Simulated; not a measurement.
# Sr_Al in AlBO₃: formation energy and charge states

Sr on an Al site (Sr_Al) in AlBO₃ (R3̄c), in a supercell of 80 atoms. The energies are PBEsol results of an electronic-structure code. Formation energies are given with chemical potentials of the pure elements. For Al that is the Al-rich limit. Other conditions shift all charge states alike, by an amount that depends on the compounds of Sr too. The solid line is the lowest formation energy, dotted lines continue each charge state, and the slope is the charge.

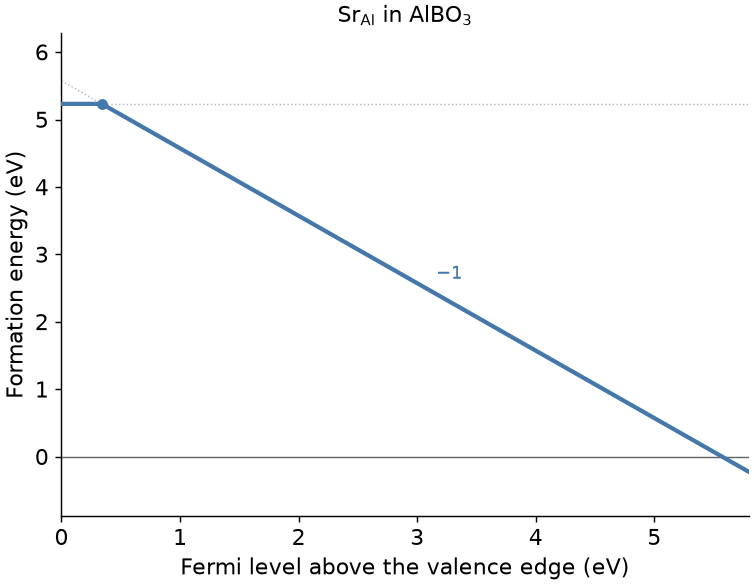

As the Fermi level rises through the gap, the lowest state goes 0 → −1. The transition level is ε(0/−1) = 0.34 eV above the valence edge. The formation energy is negative above about 5.6 eV; the crystal would take up the defect until the Fermi level leaves that range.

| charge state | formation energy at the valence edge (eV) | at the conduction edge (eV) |
| --- | --- | --- |
| 0 | 5.23 | 5.23 |
| −1 | 5.57 | −0.22 |

Charge states from 0 to −1 were run. The corrections for finite cell size reach 0.10 eV. The gap of 5.80 eV is that of PBEsol, which is as a rule too small; with a hybrid functional levels can move by an eV or more too. The chemical potential of Sr is that of the pure element; where a compound with the host's elements holds it more firmly, the true limit is lower, which raises all these energies alike and leaves the levels alone. The host's structure is taken as given; whether AlBO₃ has it at room conditions isn't tested.

Values given without a source come from calculations.

Measured cost of this study's runs, whether or not they are used above, all on 4 threads of Arm Neoverse V1, shared host:

| run | level | formula | atoms | charge | k-mesh | cutoff | wall time |
| --- | --- | --- | --- | --- | --- | --- | --- |
| relaxation of atoms | PBEsol | SrAl15B16O48 | 80 | -1 | 1×1×1 | 420 eV | 44 s |
| relaxation of atoms | PBEsol, spin-polarised | SrAl15B16O48 | 80 | 0 | 1×1×1 | 420 eV | 3 min |
| relaxation of atoms and bands | PBEsol | AlBO3 | 10 | 0 | 2×2×2 | 420 eV | 2.8 s |
| SCF, from a saved state | PBEsol | SrAl15B16O48 | 80 | -1 | 2×2×2 | 420 eV | 68 s |
| SCF, from a saved state | PBEsol, spin-polarised | SrAl15B16O48 | 80 | 0 | 2×2×2 | 420 eV | 2.7 min |
| SCF and fields at the nuclei, from a saved state | PBEsol, spin-polarised | SrAl15B16O48 | 80 | 0 | 2×2×2 | 420 eV | 3.1 min |
| SCF and bands | PBEsol | AlBO3 | 10 | 0 | 4×4×4 | 420 eV | 2.7 s |
| place-levels (post-processing) | PBEsol | SrAl15B16O48 | 80 | 0 | – | – | 0.24 s |

Each time is that of one step. Some steps read the files of earlier runs, which need not all be listed here.
